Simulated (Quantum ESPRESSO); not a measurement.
# How the atoms sit in Si

Si in the cubic space group Fd3̄m, a = 5.468 Å. Cell and atoms were relaxed with PBE in Quantum ESPRESSO.

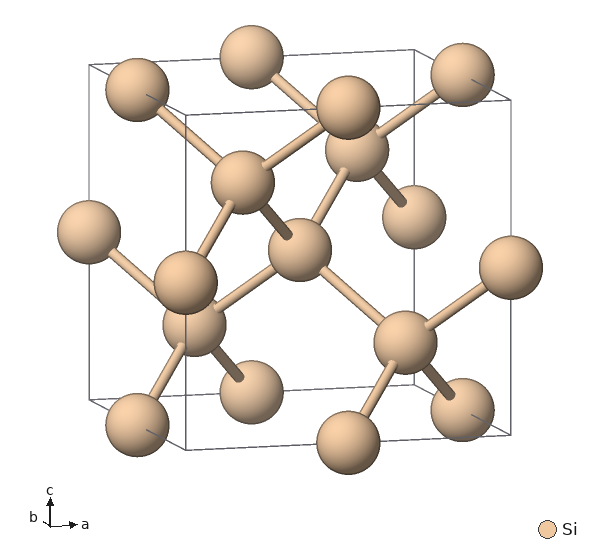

An atom on a face belongs half to this cell, one on an edge a quarter and one at a corner an eighth, since the neighbouring cells share it. That gives:

```
element       place  drawn  share of each  atoms
     Si  on an edge     12            1/4      3
     Si      inside      5              1      5
```

So the cell holds 8 Si.

Its volume is 163.51 Å³ and the atoms in it weigh 224.68 u, so the density is 224.68 × 1.6605 / 163.51 = 2.28 g/cm³.

The cell of this ordinary form of Si was measured under non-ambient conditions, so its lattice constants may differ a little from the usual ones.

Measured cost: 12 s on 4 MPI ranks of Arm Neoverse N1, shared host (Quantum ESPRESSO's pw.x, cell relaxation, PBE, Si, 2 atoms, k-mesh 7×7×7, cutoff 612.3 eV).

[This study's Quantum ESPRESSO runs used version 7.5.]
